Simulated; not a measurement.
# H_O (0) in a 72-atom cell of ZnO (P6_3mc), part 2 of 2

One charge state (0) of a hydrogen on a lattice site in ZnO (P6_3mc), run in a cell of 72 host atoms with 1 O taken out and 1 H put in.

Plane-wave PAW DFT, r2SCAN; relaxation and single points of a defect supercell.

So far: Starting point; Geometry, r2SCAN.

## (3) Levels and charges at this geometry

Level of this step: plane-wave PAW DFT, r2SCAN; single point of a neutral defect supercell on the structure relaxed with r2SCAN; PAW set soft_1.

Defect states can disperse in a cell of this size, so the energy is taken again at a 2×2×2 shifted mesh, on the relaxed structure. This run also reports how far each state near the gap is spread, and the spin density at the nuclei.

The sampling is now a 2×2×2 shifted mesh.

q0_M1.point/input.yaml

```yaml
crystal:
  checkpoint: "../q0_M1.relax.run"
  host: checkpoint
basis:
  ecutwfc: 500
  xc_grid: 2
hamiltonian:
  xc: r2scan
  pseudopotentials: { kind: paw, paw: { folder: soft_1 } }
kpoints:
  mp_grid: { grid: [2, 2, 2], shift: [0.5, 0.5, 0.5] }
magnetization:
  spin_polarized: true
  initial_magnetization: 1
  spin_locking: { lock_magnetization: hard }
scf:
  occupations: { method: fermi_dirac, width: 0.01 }
  max_iter: 60
output:
  forces: true
  eigenvalues: true
  charged_corrections:
    epsilon: [5.3, 5.3, 5.34]
    static_epsilon: [10.07, 10.07, 10.93]
    defect_position: [0.555556, 0.444444, 0.439946]
  eigenstates: { localisation: true }
  populations: true
  efg: {}
checkpoint:
  read: "../q0_M1.relax.run"
  write: "../q0_M1.point.run"
  compress: false
  write_wavefunctions: false
  write_every: 100000
```

The run is started by

```
$ dft run input.yaml --threads 4 --pin off --max-ram 15073MiB --backend cpu --events-out ev --progress --plain --runs-dir out
```

Numbers of over 12 decimals in the logs are rounded to 6 here.

The program printed:

```text
[...]
crystal.checkpoint: the structure is that of <dir>, a `relax` run, at its step 4: its result, under r2scan at a charge of 0 e; 72 atoms read, 0 with a starting moment; crystal.structure_sha256 for this input is
[...]
Crystal: 72 atoms, lattice volume = 850.248 Å³
Basis set: ecut = 500 eV, 21561 PW (Γ), exchange–correlation on 144×144×160 points (8 copies of the dense FFT grid, shifted against one another)
Bands: 394, of which v1, the nominal top of the filled ones, is band 322 counted from 1 (321 counted from 0)
Symmetry: 1 space group operations
[...]
k-points: 4 of 8 (time reversal used)
[...]
Stability of the state it starts from, as read at its close in the collinear treatment: not read, because the mixer in use, unlike msr1, does not test its closes by its own steps (another_mixer); its run was given moments
Starting moments: Σ|m| = 1 μB on 72 of 72 sites; this step starts from the density that it was given
[...]
SCF iter  12: F=-139662.824481 eV  HF=-139662.824481 eV  |F-HF|=6.11e-9  |Δ(HF+E_count)|=   9.90e-9  Δρ=7.32e-7 (↑7.32e-7 ↓7.22e-7)  dr2=1.25e-8  dr2_τ=5.89e-11  dr2_m=8.96e-11  M=1.000 μB ∫|m|=1.030 μB  ethr=4.98e-12  ⟨swp⟩=3.0  Hψ=7344  notcnv=0
SCF 1 converged in 12 iterations: F = -139662.824481 eV  dr2 = 1.25e-8
[...]
this state was not tested for a lower state beside it, because the mixer in use, unlike msr1, does not test its closes by its own steps (another_mixer; see scf.mixing.algorithm and scf.lower_state_search)
SCF converged after 12 iterations
Magnetization: 1.0000 μB (322.0000 up, 321.0000 down)
Absolute magnetization: 1.0440 μB (∫|ρ↑−ρ↓|, with the PAW one-centre terms)
[...]
Per-site moments (μB) at R_I (Å): [(0.00206117, 0.809468), (0.00198048, 0.811815), (0.00898785, 0.797190), [... 69 left out ...]
Free energy (F): -139662.824481 eV
[...]
Internal energy: -139662.824481 eV  (E = F + TS)
E sigma→0 (E₀):  -139662.824481 eV
Fermi energy:    9.159719 (↑ 9.697262, ↓ 7.863110) eV
[...]
--- Forces (eV/Å), atoms counted from 1 ---
  atom   1  Zn    -0.02447428    -0.00471563    -0.05167537
  atom   2  Zn    -0.00255496     0.00391627    -0.02461249
  [... 25 atoms left out ...]
  atom  28  O     -0.01946846     0.00536392     0.04270581
  [... 1 atom left out ...]
  atom  30  Zn     0.03050257     0.00600458     0.06299842
  [... 1 atom left out ...]
  atom  32  O     -0.00613927    -0.00127046    -0.01638495
  atom  33  Zn     0.02244226     0.04753278    -0.05292440
  [... 1 atom left out ...]
  atom  35  H      0.01314953    -0.00909725     0.01429638
  atom  36  O      0.00426695    -0.02848282     0.02686628
  [... 1 atom left out ...]
  atom  38  Zn    -0.04536310    -0.00500468     0.01647667
  [... 1 atom left out ...]
  atom  40  O      0.03697706     0.00405429    -0.02929601
  [... 19 atoms left out ...]
  atom  60  O      0.01701865     0.01085249     0.02300480
  [... 1 atom left out ...]
  atom  62  Zn     0.05599766    -0.03490929    -0.00107916
  [... 10 atoms left out ...]
  max |Σ_I F_I| component: 2.50e-2 eV/Å
--- PAW observables at the nuclei: V_zz in 10²¹ V/m², potentials from the cell's mean, atoms counted from 1 ---
  [... 54 lines on atoms farther from the defect left out ...]
  atom  28  O  V_zz =    +1.496847   η = 0.2463   by run symmetry: allowed
            electrostatic potential = -623.745602 V   contact ρ = 2155.663190 e/Å³   contact ρ_s (e/Å³): all electrons +0.407679, valence +0.403175
  [... 2 lines on atoms farther from the defect left out ...]
  atom  30  Zn V_zz =   +10.261794   η = 0.0721   by run symmetry: allowed
[...]
atom  32  O  V_zz =    +1.235005   η = 0.3517   by run symmetry: allowed
[...]
atom  33  Zn V_zz =   +10.518275   η = 0.0234   by run symmetry: allowed
[...]
atom  35  H  V_zz =    -0.030680   η = 0.9647   by run symmetry: allowed
[...]
atom  36  O  V_zz =    +1.462301   η = 0.1622   by run symmetry: allowed
[...]
atom  38  Zn V_zz =    +9.735476   η = 0.0488   by run symmetry: allowed
[...]
atom  40  O  V_zz =    +1.298372   η = 0.4117   by run symmetry: allowed
[...]
atom  60  O  V_zz =    +1.492731   η = 0.2404   by run symmetry: allowed
[...]
atom  62  Zn V_zz =   +10.099213   η = 0.0549   by run symmetry: allowed
[...]
--- Band table (eV; the first three rows and the last of 8) ---
[...]
[... further k-points left out ...]
--- Löwdin populations: 72 sites ---
  site symbol       q [e]    m [muB]
     0     Zn     10.5355     0.0195
     1     Zn     10.5323     0.0155
  [... 25 atoms left out ...]
    27      O      7.3164     0.0096
  [... 1 atom left out ...]
    29     Zn     10.5717     0.0231
  [... 1 atom left out ...]
    31      O      7.3156     0.0105
    32     Zn     10.5590     0.0105
  [... 1 atom left out ...]
    34      H      1.6010     0.0125
    35      O      7.3174     0.0096
  [... 1 atom left out ...]
    37     Zn     10.5597     0.0106
  [... 1 atom left out ...]
    39      O      7.3154     0.0098
  [... 19 atoms left out ...]
    59      O      7.3171     0.0097
  [... 1 atom left out ...]
    61     Zn     10.5723     0.0234
  [... 10 atoms left out ...]
  spilling = 0.009242 (of n_electrons = 643.000000)
```

Wall time 7.7 min (4 threads of Arm Neoverse V2, shared host); peak memory 8.2 GiB.

Under r2SCAN at a 2×2×2 shifted mesh the largest force component on this structure is 0.07 eV/Å.

States next to the filling edge at the first k-point, on the run's own zero (eigenstates.tsv). The participation number counts the atoms that a state is spread over, of 72; bands count from 0.

```csv
spin,band,energy (eV),occupation,participation,largest share on,share
down,315,6.367,1.00,47.7,O72,0.05
down,316,6.426,1.00,52.8,O47,0.04
down,317,6.444,1.00,49.8,O44,0.03
down,318,6.460,1.00,49.7,O31,0.05
down,319,6.577,1.00,54.6,O55,0.03
down,320,6.665,1.00,50.6,O23,0.04
down,321,9.419,0.00,67.3,Zn62,0.03
down,322,10.115,0.00,50.3,Zn38,0.05
down,323,10.154,0.00,48.7,H35,0.05
down,324,10.709,0.00,60.6,H35,0.03
down,325,10.817,0.00,33.1,H35,0.09
up,316,6.409,1.00,52.7,O47,0.04
up,317,6.428,1.00,49.5,O44,0.03
up,318,6.442,1.00,49.7,O31,0.05
up,319,6.560,1.00,54.7,O55,0.03
up,320,6.648,1.00,50.6,O23,0.04
up,321,9.373,1.00,66.9,Zn62,0.03
up,322,10.077,0.00,51.1,Zn38,0.05
up,323,10.113,0.00,49.5,H35,0.05
up,324,10.669,0.00,60.8,Zn69,0.03
up,325,10.773,0.00,32.7,H35,0.09
up,326,11.024,0.00,47.8,Zn38,0.06
```

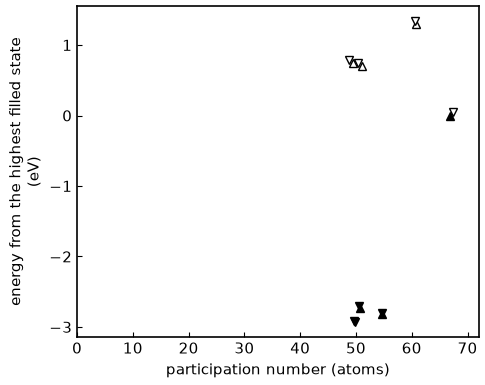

States next to the filling edge at the first k-point: energy against spread. Filled marks are occupied, open marks empty; triangles up and down are the spins.

Valence electrons by atom (Löwdin), nearest atoms first, with the excess over far atoms of the same element, which can also hold differences between inequivalent host sites (the log counts sites from 0):

```csv
atom,distance from the centre (Å),electrons,excess
H35,0.02,1.601,-
Zn33,2.01,10.559,0.025
Zn38,2.01,10.560,0.025
Zn62,2.03,10.572,0.038
Zn30,2.03,10.572,0.037
O60,3.16,7.317,-0.001
O36,3.17,7.317,0.000
O32,3.17,7.316,-0.002
```

The atoms' spheres hold 0.41 of the 1 μB, none over 0.02 μB.

Contact couplings A = (2/3) μ0 ge μB gN μN ρs / (2S h), for each element's most abundant magnetic isotope:

```csv
atom,isotope,distance from the centre (Å),contact spin density (e/Å³),A (MHz)
O3,17O,3.22,0.610,-54.8
O67,17O,3.22,0.609,-54.7
Zn62,67Zn,2.03,1.15,47.7
Zn22,67Zn,4.98,1.14,47.2
Zn30,67Zn,2.03,1.13,46.8
O24,17O,5.58,0.514,-46.2
O20,17O,5.59,0.514,-46.2
O19,17O,5.60,0.506,-45.5
O51,17O,5.60,0.497,-44.7
O7,17O,6.12,0.454,-40.8
```

From the caveats of place-levels on the r2SCAN run of this state at a 2×2×2 shifted mesh, each cut to its opening words:

- charge 0 (1 μB): a band-filling correction moves a carrier to the host's band edge, which changes its energy by -0.853 eV
- charge 0 (1 μB): its alignment with the host at atomic sites is doubtful: the mean over the far sites moves by -0.0668 eV from their farther parts to their nearer, more than [...]
- charge 0 (1 μB): its moments are held at its close (magnetization.spin_locking), by a field of 0.219 eV a Bohr magneton, and its energy and levels are of the state that this [...]
- charge 0 (1 μB): flagged: stability check not made

## (4) Summary of results

```json
{"charge": "0", "total moment": "1.00 μB, locked in the input", "energy gained in the first finished relaxation of this state as set up": "1.11 eV, from the randomly displaced start", "largest displacement from the ideal sites": "0.06 Å", "neighbours of H35": "Zn 2.00, Zn 2.01, Zn 2.03, Zn 2.04, O 3.16, O 3.16, O 3.17, O 3.17, O 3.18, O 3.19, O 3.20, O 3.20, O 3.22, O 3.22 Å", "move of H35 off its site": "0.02 Å", "states at the filling edge": "highest filled above lowest empty"}
```

At charge 0 the cell relaxes by 1.11 eV from its start (a figure that depends in part on that start) in its first finished relaxation; after the last one (r2SCAN) atoms stand up to 0.06 Å from the ideal sites. place-levels (r2SCAN) holds charge 0 at 1 μB, and puts (+1/0) at 1.26 eV (with band filling) and (0/−1) at 1.27 eV (with band filling) above the valence top, with a gap of 1.23 eV. The energy fell by 1.111 eV from the randomly displaced start; against the sites as typed, Zn30 ends farthest off, by 0.06 Å. Under r2SCAN at a 2×2×2 shifted mesh, the highest filled level lies above the lowest empty one, over k-points or spin channels, under a smearing of 0.01 eV. Under r2SCAN at a 2×2×2 shifted mesh, the place-levels run that reads this state adds a band-filling term of -0.85 eV, which it does where it finds carriers beyond a band edge of the host. Under r2SCAN the spin or a carrier reads as spread out; as far as it is, those hyperfine couplings shrink as the cell grows and aren't those of a centre alone. Keep in mind: r2SCAN makes the gap too small and tends to spread out bound carriers.

[Logs are printed without paths, hosts, clocks, repeated set-up lines and the standing remarks that a program may print on its own settings, such as how far it seeks lower states.]

[Hosts, paths, dates, database ids (printed as entryN), source tags and the programs' standing remarks are cut or masked in the printed files.]

[A defect's name tells the site on which it was built; relaxed atoms can leave that site.]

[For some hosts the program warned that the k-mesh of the response run may be too coarse for force constants and the static dielectric constant; such warnings are not shown here.]
